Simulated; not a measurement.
# How the atoms sit in AlPt₂

AlPt₂ in the orthorhombic space group Pmma, with a = 16.297 Å, b = 3.910 Å and c = 5.445 Å. This is the relaxed structure, by PBEsol.

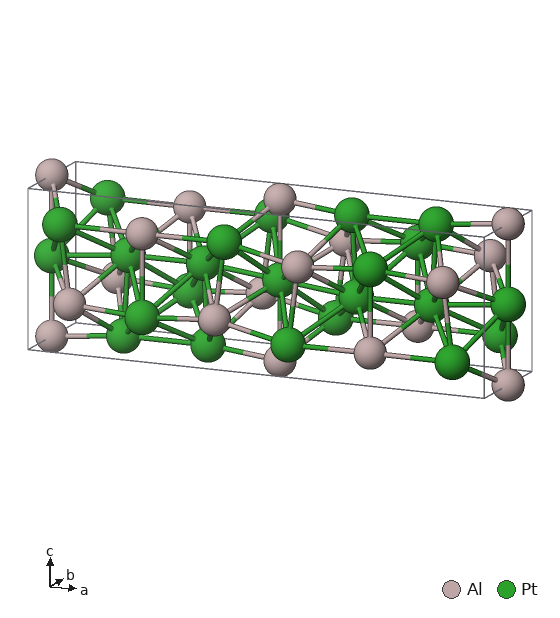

Thin lines mark the conventional cell.

Of the 8 Al atoms in the cell, 2 have twelve Pt neighbours, 2.62–2.93 Å away, at the corners of a distorted cuboctahedron. 4 have ten Pt neighbours, nine at 2.59–2.69 Å and one at 2.81 Å. The other 2 have eight Pt neighbours, six at 2.52–2.58 Å and two at 2.72 Å.

With 8 formula units in a cell of 346.9 Å³ the density is 15.97 g/cm³. The structure is taken as given: this run doesn't tell whether it is the form that the compound takes at room conditions.

Run time: 4.7 min on 4 threads of Arm Neoverse V2, shared host (cell relaxation, PBEsol, AlPt2, 24 atoms, k-mesh 3×10×7, cutoff 420 eV).
